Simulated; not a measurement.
## Si2Ni (Fm-3m): energy less the reference against strain, fitted and tested on a withheld row

System: Si2Ni (Fm-3m), 2 Si and 1 Ni in the cell. From the study “Si2Ni (Fm-3m): modes against biaxial strain in the (001) plane”.

Method: DFT PBEsol, scalar-relativistic, plane waves, PAW; PAW set soft_1. Settings shared by all rows: cutoff 420 eV. The runs are without spin polarisation, although Ni often carries a moment. The PAW files were made for PBE; the program adapts parts of them to the functional of the run, but their partial waves stay those of PBE, an approximation that was not tested in this session. Only the zone centre was solved, so an instability at another wavevector cannot show here.

Stress is positive in compression; energies are extrapolated to zero smearing, and E0 is that at rest; the edges not held and the atoms are relaxed in each cell; all runs use 16×16×16 k points and Methfessel-Paxton smearing of 0.2 eV.

Computed values, one withheld:

```csv
strain (%),energy less the reference (meV/atom)
-4,21.04
-3,11.17
-2,4.63
-1,1.09
0,0.00
1,1.04
2,?
3,9.90
4,17.96
```

Fit the rows given and predict the energy less the reference at strain = 2 %.

**Law.** Counted from rest, the energy starts with the square of the strain, and a cubic term holds the first anharmonic part. In symbols, E = c2 x² + c3 x³, x in %, with energy less the reference in meV/atom.

**Fit.** Least squares on 7 rows gives c2 = 1.2045 and c3 = -0.023668.

```csv
strain (%),computed,fit,computed − fit
-4,21.04,20.787,0.253
-3,11.17,11.480,-0.310
-2,4.63,5.007,-0.377
-1,1.09,1.228,-0.138
1,1.04,1.181,-0.141
3,9.90,10.201,-0.301
4,17.96,17.757,0.203
```

The cubic term is negative, so stretching costs less than compression of the same size.

**Prediction.** At strain = 2 % the law predicts 4.629 meV/atom. The computed value is 4.28 meV/atom, 0.349 below the prediction. The row lies between fitted rows, so this is an interpolation. The miss is 1.3 times the rms residual of the fit, 0.260.

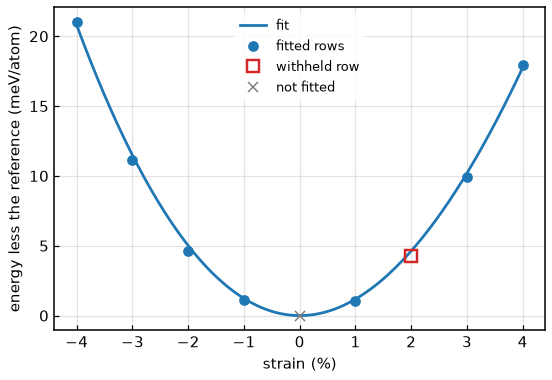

The rows, the fitted law and the withheld row.

Measured cost of this study's runs, whether or not they are used above (PBEsol, Si2Ni, 3 atoms, cutoff 420 eV), all on 4 threads of Intel Xeon at 2.50GHz (Skylake/Cascade Lake), shared host:

| run | k-mesh | runs | wall time |
| --- | --- | --- | --- |
| cell relaxation | 14×14×14 | 1 | 40 s |
| cell relaxation | 16×16×16 | 9 | 50 to 87 s each |
| DFPT phonons | 16×16×16 | 9 | 1.7 to 3.5 min each |

[Logs are printed without paths, hosts, clocks, repeated set-up lines and the standing remarks that a program may print on its own settings, such as how far it seeks lower states.]

[Hosts, paths, dates, database ids (printed as entryN), source tags and the programs' standing remarks are cut or masked in the printed files.]
